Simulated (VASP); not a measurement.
# Native point defects of B2O, part 6 of 10

Which native defect is cheapest in B2O, and how does that change with the growth condition? The start is a cell from a database of measured crystal structures.

VASP 6.6.1, plane waves and PAW; the level of theory is named at each step.

So far. Step 5 (Relaxing the atoms): The run ended after 4 ionic steps, 0.013 eV below its first step, once the forces on the free atoms met EDIFFG = -0.03. Step 5 (Relaxing the atoms): Energy at zero smearing: -10.25299 eV.

## (8) Relaxing the defect, 53 atoms, defect B vacancy

Level of this step: PBEsol; plane waves and PAW (O, B) (VASP).

System of this step: B35O18. The cell holds 53 atoms: 18 O and 35 B. Cell: a = 7.673 Å, b = 7.673 Å, c = 8.700 Å, α = 90.0°, β = 90.0°, γ = 120.0°. It derives from B2O. Nearest the centre at fractional (0.111, 0.222, 0.970): B28 at 1.56 Å, B27 at 1.56 Å, B33 at 1.56 Å, B21 at 2.56 Å, B24 at 2.56 Å, B20 at 2.56 Å, B26 at 2.56 Å, B22 at 2.56 Å.

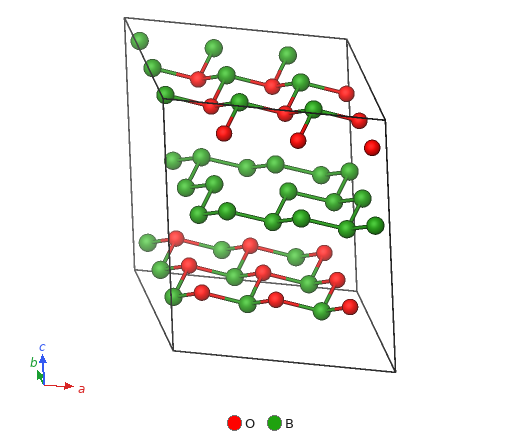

The cell of this step (oxygen red, boron green). Bonds to atoms that aren't drawn are left out.

INCAR

```
SYSTEM = B35O18
PREC = Normal
ENCUT = 400
EDIFF = 1E-05
NELM = 120
ISMEAR = 1
SIGMA = 0.2
LREAL = Auto
ALGO = Fast
GGA = PS
NBANDS = 144
LORBIT = 11
LWAVE = .FALSE.
LCHARG = .TRUE.
KPAR = 4
NCORE = 2
IBRION = 2
NSW = 50
ISIF = 2
EDIFFG = -0.03
POTIM = 0.4
MAXMIX = 40
ISYM = 2
```

POSCAR

```
B35O18
1.0
    7.6734071169      0.0000000000      0.0000000000
   -3.8367035583      6.6453654969      0.0000000000
    0.0000000000      0.0000000000      8.7004516307
O B
18 35
Direct
    0.1111111100      0.2222222200      0.6617918100
    0.1111111100      0.5555555600      0.6617918100
    0.1111111100      0.8888888900      0.6617918100
    0.4444444400      0.2222222200      0.6617918100
    0.4444444400      0.5555555600      0.6617918100
    0.4444444400      0.8888888900      0.6617918100
    0.7777777800      0.2222222200      0.6617918100
    0.7777777800      0.5555555600      0.6617918100
    0.7777777800      0.8888888900      0.6617918100
    0.2222222200      0.1111111100      0.3382081900
    0.2222222200      0.4444444400      0.3382081900
    0.2222222200      0.7777777800      0.3382081900
    0.5555555600      0.1111111100      0.3382081900
    0.5555555600      0.4444444400      0.3382081900
    0.5555555600      0.7777777800      0.3382081900
    0.8888888900      0.1111111100      0.3382081900
    0.8888888900      0.4444444400      0.3382081900
    0.8888888900      0.7777777800      0.3382081900
    0.1111111100      0.5555555600      0.9703632100
    0.1111111100      0.8888888900      0.9703632100
    0.4444444400      0.2222222200      0.9703632100
    0.4444444400      0.5555555600      0.9703632100
    0.4444444400      0.8888888900      0.9703632100
    0.7777777800      0.2222222200      0.9703632100
    0.7777777800      0.5555555600      0.9703632100
    0.7777777800      0.8888888900      0.9703632100
    0.2222222200      0.1111111100      0.0296367900
    0.2222222200      0.4444444400      0.0296367900
    0.2222222200      0.7777777800      0.0296367900
    0.5555555600      0.1111111100      0.0296367900
    0.5555555600      0.4444444400      0.0296367900
    0.5555555600      0.7777777800      0.0296367900
    0.8888888900      0.1111111100      0.0296367900
    0.8888888900      0.4444444400      0.0296367900
    0.8888888900      0.7777777800      0.0296367900
    0.0000000000      0.0000000000      0.5997703100
    0.0000000000      0.3333333300      0.5997703100
    0.0000000000      0.6666666700      0.5997703100
    0.3333333300      0.0000000000      0.5997703100
    0.3333333300      0.3333333300      0.5997703100
    0.3333333300      0.6666666700      0.5997703100
    0.6666666700      0.0000000000      0.5997703100
    0.6666666700      0.3333333300      0.5997703100
    0.6666666700      0.6666666700      0.5997703100
    0.0000000000      0.0000000000      0.4002296900
    0.0000000000      0.3333333300      0.4002296900
    0.0000000000      0.6666666700      0.4002296900
    0.3333333300      0.0000000000      0.4002296900
    0.3333333300      0.3333333300      0.4002296900
    0.3333333300      0.6666666700      0.4002296900
    0.6666666700      0.0000000000      0.4002296900
    0.6666666700      0.3333333300      0.4002296900
    0.6666666700      0.6666666700      0.4002296900
```

KPOINTS

```
Automatic mesh
0
Gamma
4 4 3
0 0 0
```

PAW data sets: O and B (PBE family, release 64).

On the command line:

```bash
$ mpirun -np 8 vasp_std
```

Log:

```text
[... set-up lines as in an earlier step ...]
 entering main loop
       N       E                     dE             d eps       ncg     rms          rms(c)
DAV:   1     0.798305236504E+03    0.79831E+03   -0.93649E+04  2592   0.113E+03
DAV:   2    -0.325241952866E+03   -0.11235E+04   -0.10621E+04  3200   0.270E+02
DAV:   3    -0.397083292524E+03   -0.71841E+02   -0.70600E+02  3040   0.679E+01
DAV:   4    -0.398350731683E+03   -0.12674E+01   -0.12611E+01  3064   0.912E+00
[...]
RMM:  14    -0.367170788903E+03   -0.66412E-04   -0.96323E-04  2774   0.689E-02    0.406E-02
RMM:  15    -0.367170760608E+03    0.28295E-04   -0.22665E-04  2677   0.354E-02    0.111E-02
RMM:  16    -0.367170761648E+03   -0.10399E-05   -0.31083E-05  1836   0.120E-02
   1 F= -.36717076E+03 E0= -.36716397E+03  d E =-.367171E+03
[... from here on, the cycles between the ionic steps are left out ...]
   2 F= -.36830023E+03 E0= -.36829588E+03  d E =-.112947E+01
[...]
WARNING in EDDRMM: call to ZHEGV failed, returncode =   8  4     95
   5 F= -.37035060E+03 E0= -.37034018E+03  d E =-.317984E+01
   9 F= -.37174059E+03 E0= -.37173615E+03  d E =-.612858E+00
  13 F= -.37636201E+03 E0= -.37635686E+03  d E =-.800887E+00
  17 F= -.37968609E+03 E0= -.37968877E+03  d E =-.682800E+00
  21 F= -.38032312E+03 E0= -.38032595E+03  d E =-.768482E-01
  25 F= -.38070617E+03 E0= -.38070281E+03  d E =-.111087E+00
  29 F= -.38106081E+03 E0= -.38105201E+03  d E =-.540240E-01
  33 F= -.38141778E+03 E0= -.38140865E+03  d E =-.836006E-01
  37 F= -.38176274E+03 E0= -.38175522E+03  d E =-.192341E+00
  41 F= -.38203592E+03 E0= -.38203002E+03  d E =-.232577E+00
  45 F= -.38222421E+03 E0= -.38221255E+03  d E =-.146097E+00
  49 F= -.38246914E+03 E0= -.38245701E+03  d E =-.110930E+00
  50 F= -.38252537E+03 E0= -.38251295E+03  d E =-.562257E-01
 trial-energy change:   -0.056226  1 .order   -0.056118   -0.068983   -0.043252
 step:   1.2980(harm=  1.2980)  dis= 0.04052  next Energy=  -382.561611 (dE=-0.925E-01)
```

The job ended after 20 min (8 MPI ranks of Intel Xeon 6975P-C (Granite Rapids), shared host; peak memory 2.6 GiB).

OUTCAR, selected parts (step 8):

```text
 k-point     1 :       0.0000    0.0000    0.0000
  band No.  band energies     occupation
    ...
    103       3.8821      2.00000
    104       3.8822      2.00000
    105       4.7975      2.00000
    106       4.7976      2.00000
    107       5.7359      1.81110
    108       6.2507     -0.01574
    109       6.8825     -0.00000
    110       7.3942     -0.00000
    111       7.3942     -0.00000
    112       7.7368     -0.00000
    ...

  Total      -67.6165288    -67.6165288      3.4414997     -0.0000000      0.0000000      0.0000000
  in kB     -244.1825048   -244.1825048     12.4282337     -0.0000000      0.0000000      0.0000000
  external PRESSURE =    -158.6455920 kB  Pullay stress =       0.0000000 kB

 POSITION                                       TOTAL-FORCE (eV/Angst)
 -----------------------------------------------------------------------------------
      0.00000      1.47675      5.72845         0.000000     -0.000000     -0.067831
     -1.27136      3.67985      5.77134        -0.041648      0.097101      0.069716
     -2.56444      5.91953      5.77134         0.063268     -0.084619      0.069716
      2.54362      1.47623      5.77134         0.104916     -0.012483      0.069716
      1.27136      3.67985      5.77134         0.041648      0.097101      0.069716
     -0.00000      5.90699      6.03836         0.000000     -0.000000     -0.391671
      5.12979      1.47623      5.77134        -0.104916     -0.012483      0.069716
      3.83670      3.69187      5.79041         0.000000     -0.000000     -0.137025
      2.56444      5.91953      5.77134        -0.063268     -0.084619      0.069716
      1.29257      0.73048      2.98333        -0.036812      0.021253      0.127768
      0.00000      2.96928      2.98333        -0.000000     -0.042506      0.127768
     -1.27456      5.17112      2.99933         0.020503      0.011838     -0.020568
      3.83670      0.73336      2.99933        -0.000000     -0.023675     -0.020568
      2.56545      2.95791      2.95365        -0.055347     -0.031954      0.106354
[...]
-----------------------------------------------------------------------------------
    total drift:                                0.000160      0.000151      0.039052

  FREE ENERGIE OF THE ION-ELECTRON SYSTEM (eV)
  ---------------------------------------------------
  free  energy   TOTEN  =      -382.5253655357 eV

  energy  without entropy=     -382.4881069447  energy(sigma->0) =     -382.51294601

[... 8 parts as in an earlier step ...]

[... 11 further parts left out ...]
[key lines of the parts left out:]
E-fermi :   5.8497
```

Relaxation path (22 of 50):

```
step  energy less that of the first step (eV)  largest force (eV/Å)
   1                                   0.0000                2.8205
   3                                  -3.4727                3.1919
   6                                  -3.6216                3.3308
   8                                  -3.9570                3.3389
  10                                  -6.2464                2.8943
  13                                  -9.1912                2.5667
  15                                 -10.9442                2.6052
  17                                 -12.5153                1.7343
  20                                 -13.0755                0.8966
  22                                 -13.1525                1.2469
  24                                 -13.4243                1.0060
  27                                 -13.7473                3.8030
  29                                 -13.8900                2.6677
  31                                 -14.1561                1.7422
  34                                 -14.3895                1.0122
  36                                 -14.4610                0.8639
  38                                 -14.5719                3.2847
  41                                 -14.8652                1.1849
  43                                 -14.9074                0.7591
  45                                 -15.0534                0.8777
  48                                 -15.2542                0.6216
  50                                 -15.3546                0.4955
```

The atoms that moved most (Å):

```
atom      dx      dy      dz  length
 B23   0.000   0.000  -0.858   0.858
 B27  -0.435   0.251  -0.502   0.710
 B28   0.000  -0.503  -0.502   0.710
 B33   0.435   0.251  -0.502   0.710
 B21  -0.152  -0.365   0.421   0.577
 B20   0.240   0.314   0.421   0.577
 B24   0.152  -0.365   0.421   0.577
 B26  -0.240   0.314   0.421   0.577
```

The run used up its steps with a largest force of 0.50 eV/Å at its last finished step, so it is continued.

(Continued in part 7 of 10.)

[Lines on the potential files, build, host, timing and source positions are cut from VASP's logs without a mark.]

[Logs are printed without paths, hosts, clocks, repeated set-up lines and the standing remarks that a program may print on its own settings, such as how far it seeks lower states.]

[Hosts, paths, dates, database ids (printed as entryN), source tags and the programs' standing remarks are cut or masked in the printed files.]

[Runs that stopped without an error message from VASP are left out.]

[In band tables of VASP the shares of atoms and orbitals are scaled to a sum of 1 inside the atoms' spheres.]
